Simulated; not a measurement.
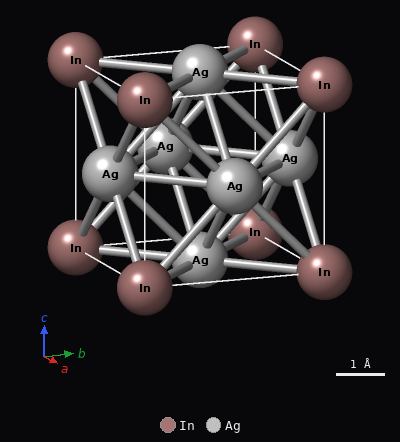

The input geometry (ball-and-stick view of the cell of the calculation, seen slightly off an axis). An atom can appear more than once, as a periodic image. Near neighbours in the periodic cell (some may lie outside the picture): In has 12 Ag at 2.87 Å; Ag has 8 Ag at 2.87 Å and 4 In at 2.87 Å.

**InAg3: single-point calculation**

The run: single-point calculation of InAg3 (Pm-3m, 4 atoms in the cell). Method and program: DFT LDA, scalar-relativistic, plane waves, PAW, no spin polarisation.

The structure derives from an entry of the Crystallography Open Database. It belongs to a series of runs on one base structure; here: volume × 0.98, shape and atoms relaxed.

## The input
```yaml
crystal:
  lattice:
    - [4.0594483278, 0.0, 0.0]
    - [0.0, 4.0594483278, 0.0]
    - [0.0, 0.0, 4.0594483278]
  atoms:
    - { symbol: In, position: [0.0, 0.0, 0.0] }
    - { symbol: Ag, position: [0.0, 0.5, 0.5] }
    - { symbol: Ag, position: [0.5, 0.0, 0.5] }
    - { symbol: Ag, position: [0.5, 0.5, 0.0] }
basis:
  ecutwfc: 420
kpoints:
  mp_grid: { grid: [10, 10, 10] }
hamiltonian:
  xc: lda
scf:
  occupations: { method: fermi_dirac, width: 0.15 }
output:
  forces: true
  stress: true
  eigenvalues: true
```

Run on 1 thread of Arm Neoverse V2, 24 GiB of memory available, shared host.

Launched with:
```bash
dft run input.yaml --threads 1 --pin off --max-ram 3072MiB --backend cpu --events-out ev --progress --plain --runs-dir out
```

## The program's output
```
band count auto-derived: 43 (N_el = 70.0; filled up to band 35; 42 by the electrons, moments and atoms)
Engine: dft, aarch64-unknown-linux-gnu
Pseudopotentials: kind: paw
Pseudopotential: In, paw, valence charge 13, recommended cutoff 420 eV (normal), In.paw
Pseudopotential: Ag, paw, valence charge 19, recommended cutoff 420 eV (normal), Ag.paw
Functional definition: SPW92
  exchange = slater_x
  correlation = pw_c
Crystal: 4 atoms, lattice volume = 66.896 Å³
Basis set: ecut = 420 eV, 1357 PW (Γ)
Bands: 43, of which v1, the nominal top of the filled ones, is band 35 counted from 1 (34 counted from 0)
Symmetry: 48 space group operations
Space group: Pm-3m (ITA 221), of the structure as read, at distance tolerance 4.1e-5 Å
k-points: 56 of 1000
Non-local potential: In, projectors of the file, l = 0: 2, l = 1: 2, l = 2: 2, l = 3: 2
Non-local potential: Ag, projectors of the file, l = 0: 3, l = 1: 2, l = 2: 2, l = 3: 1
PAW form: soft (Blöchl's): semilocal exchange-correlation on the pseudo side does not see the compensation charge
PAW frozen core: In, regenerated for the run's functional, and the local potential with it (the file was generated under x = pbe(κ = 0.804, μ = 0.2195149727645171), c = pbe(β = 0.06672455060314922))
PAW frozen core: Ag, regenerated for the run's functional, and the local potential with it (the file was generated under x = pbe(κ = 0.804, μ = 0.2195149727645171), c = pbe(β = 0.06672455060314922))
PAW one-centre angular grid: In, 590 points (default); XC on 64 Gauss nodes
PAW one-centre angular grid: Ag, 590 points (default); XC on 64 Gauss nodes
Initial density: superposition of atomic densities (neutral atoms: chi_scale 0, normalization atom), corrected by the library's trained network
Initial wavefunctions: pseudopotential atomic-orbital guess
Functional: x = slater, c = lda
SCF iter   1: F=—  HF=-27831.939694 eV  |F-HF|=—  |Δ(HF+E_count)|=         —  Δρ=1.20e-2  dr2=7.21e-2  ethr=1.77e-3  ⟨swp⟩=6.2  Hψ=8422  notcnv=0  defer=34
preconditioner: auto → Kerker (q_TF=auto, 2.749 Å⁻¹)  [metal: Δε(μ)=0.108 eV  Ē_g=13.211 eV  σ=0.150 eV  W_gap=0.18  n_scr=26 (ndim 8)  ℏωp=30.8 eV  f_vac=0.000  D(μ)=1.02/eV (n_scr^D=6)]
SCF iter   2: F=—  HF=-27831.919118 eV  |F-HF|=—  |Δ(HF+E_count)|=   2.06e-2  Δρ=4.13e-3  dr2=5.82e-3  ethr=1.03e-4  ⟨swp⟩=2.9  Hψ=4841  notcnv=0  defer=30
SCF iter   3: F=—  HF=-27831.917237 eV  |F-HF|=—  |Δ(HF+E_count)|=   1.88e-3  Δρ=1.43e-3  dr2=4.89e-4  ethr=8.32e-6  ⟨swp⟩=2.4  Hψ=3225  notcnv=0  defer=30
SCF iter   4: F=—  HF=-27831.917129 eV  |F-HF|=—  |Δ(HF+E_count)|=   1.07e-4  Δρ=2.13e-4  dr2=2.67e-5  ethr=6.99e-7  ⟨swp⟩=2.9  Hψ=4467  notcnv=0  defer=30
SCF iter   5: F=—  HF=-27831.917123 eV  |F-HF|=—  |Δ(HF+E_count)|=   5.93e-6  Δρ=6.98e-5  dr2=3.93e-6  ethr=3.81e-8  ⟨swp⟩=2.0  Hψ=4001  notcnv=0  defer=30
SCF iter   6: F=—  HF=-27831.917123 eV  |F-HF|=—  |Δ(HF+E_count)|=   8.05e-7  Δρ=1.77e-5  dr2=1.73e-7  ethr=5.61e-9  ⟨swp⟩=2.3  Hψ=3098  notcnv=0  defer=30
SCF iter   7: F=-27831.917122 eV  HF=-27831.917122 eV  |F-HF|=5.84e-9  |Δ(HF+E_count)|=   4.60e-8  Δρ=3.01e-6  dr2=8.80e-9  ethr=1.43e-10  ⟨swp⟩=8.1  Hψ=9604  notcnv=0
SCF 1 converged in 7 iterations: F = -27831.917122 eV  dr2 = 8.80e-9
  greatest PAW one-centre occupation: 1.002 electrons in one spin orbital (limit 2), on the Ag atom at site 3 (counted from 0), in its partial waves of l = 0
SCF converged after 7 iterations
Free energy (F): -27831.917122 eV
Harris-Foulkes:  -27831.917122 eV  (|F-HF|=5.84e-9)
Internal energy: -27831.840118 eV  (E = F + TS)
E sigma→0 (E₀):  -27831.878620 eV
Entropy (-TS):   -0.077004 eV (-19.251 meV/atom)
Fermi energy:    17.796280 eV
--- Per-component energies (eV) ---
  E_band       = -643.453606
  E_kinetic    = 1831.431597
  E_local      = -7509.443090  (includes V_loc(G=0)·N_el)
  E_nonlocal   = 627.703666
  E_hartree    = 3378.927395
  E_xc         = -768.331538
  E_vxc        = -809.874149  (∫ρ·V_xc dr)
  E_paw        = -15325.287301  (= ΣΔE_a)
  E_vpaw       = -1541.120560  (= ΣTr[D̂ρ^β])
  E_aug_tail   = 0.000815  (compensation charges beyond the density's cutoff)
  E_ewald      = -10069.300621
  E_core_change = 2.458959  (= ΣΔE_core)
  E_smearing   = -0.077004  (= −TS)
  E_closure    = -0.000000  (closes the sum)
  Σ components = -27831.917122   (vs F -27831.917122, Δ=0.00e0)
--- Forces (eV/Å), atoms counted from 1 ---
  atom   1  In     0.00000000     0.00000000    -0.00000000
  atom   2  Ag     0.00000000    -0.00000000    -0.00000000
  atom   3  Ag     0.00000000    -0.00000000    -0.00000000
  atom   4  Ag     0.00000000    -0.00000000     0.00000000
  max |Σ_I F_I| component: 1.19e-28 eV/Å
--- Stress (GPa, compression-positive) ---
        2.575107       0.000000       0.000000
       -0.000000       2.575107       0.000000
        0.000000       0.000000       2.575107
  P = ⅓ Tr σ = 2.5751 GPa (25.751 kbar)
--- Band table (eV; the first three rows and the last of 56) ---
  k-point 0: bands = ["-74.6418", "-74.6229", "-74.6229", "-38.2413", "-38.2413", "-38.2413", "-38.1944", "-38.1944", "-38.1944", "-38.0907", "-38.0907", "-38.0907", "2.9350", "2.9350", "2.9819", "2.9819", "2.9819", "7.7813", "10.5872", "11.3409", "11.3409", "11.3409", "11.5972", "11.5972", "13.0990", "13.0990", "13.0990", "13.7859", "13.7859", "14.1705", "14.4909", "14.4909", "14.4909", "17.3683", "17.3683", "17.3683", "21.2010", "22.8913", "22.8913", "26.1019", "26.1019", "26.1019", "27.2741"]
  k-point 1: bands = ["-74.6414", "-74.6233", "-74.6229", "-38.2398", "-38.2398", "-38.2390", "-38.1948", "-38.1948", "-38.1945", "-38.0931", "-38.0918", "-38.0918", "2.9385", "2.9453", "2.9829", "2.9849", "2.9849", "7.8825", "10.6434", "11.3533", "11.3727", "11.3727", "11.5742", "11.6509", "13.0414", "13.0414", "13.0782", "13.7266", "13.7832", "14.1230", "14.3330", "14.3330", "14.4910", "16.7227", "17.6533", "17.6533", "21.4616", "22.9151", "23.4161", "25.8906", "25.9872", "25.9872", "26.8776"]
  k-point 2: bands = ["-74.6402", "-74.6244", "-74.6229", "-38.2356", "-38.2356", "-38.2328", "-38.1961", "-38.1961", "-38.1947", "-38.0999", "-38.0947", "-38.0947", "2.9479", "2.9725", "2.9856", "2.9929", "2.9929", "8.1816", "10.8015", "11.3870", "11.4627", "11.4627", "11.4936", "11.8053", "12.8979", "12.8979", "13.0223", "13.5570", "13.7691", "13.9846", "13.9846", "13.9913", "14.4913", "15.4931", "18.3699", "18.3699", "21.5939", "22.9931", "24.7610", "25.3283", "25.3283", "25.6453", "26.0227"]
  k-point 55: bands = ["-74.6291", "-74.6291", "-74.6291", "-38.2545", "-38.2545", "-38.2545", "-38.2228", "-38.1524", "-38.1524", "-38.1524", "-38.0711", "-38.0711", "2.9397", "2.9397", "2.9397", "3.0882", "3.0882", "9.4874", "11.2999", "11.2999", "11.2999", "12.2544", "12.2544", "12.2544", "13.2248", "13.2248", "13.2248", "13.3510", "13.3510", "14.2442", "14.2442", "14.2442", "15.1773", "15.1773", "15.1773", "16.7196", "17.6236", "19.9438", "19.9438", "19.9438", "31.4159", "31.4159", "31.4159"]
```

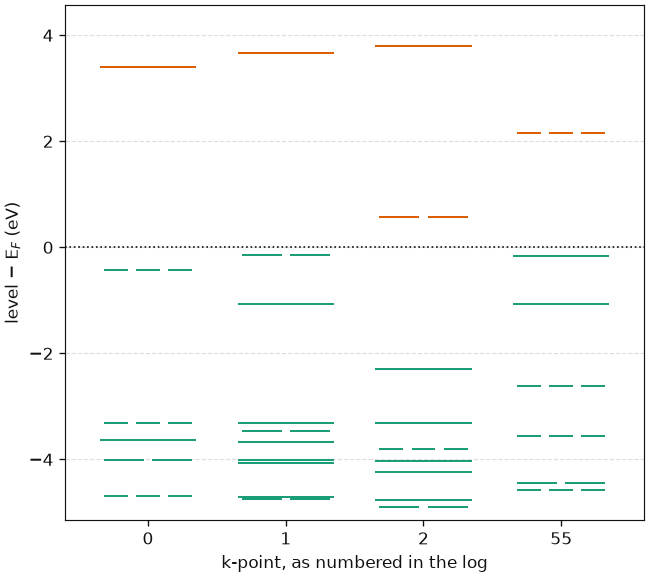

Kohn–Sham levels near the Fermi level (dotted) at the few k-points that the log prints; levels within 0.02 eV of each other stand side by side. The system is metallic on the full mesh.

## Summary

| quantity | value |
| --- | --- |
| outcome | converged |
| space group (tolerance 0.01 Å) | Pm-3m (221) |
| electrons treated | 70 |
| free energy | −27831.9171 eV |
| Fermi energy | 17.796 eV |
| gap on the k-point mesh | none (metallic) |
| pressure | 2.58 GPa |
| largest force (length of the vector) | under 0.001 eV/Å |
| wall time | 7.2 s |
| peak memory | 0.38 GiB |

Results for this metal are sensitive to the k-point mesh.
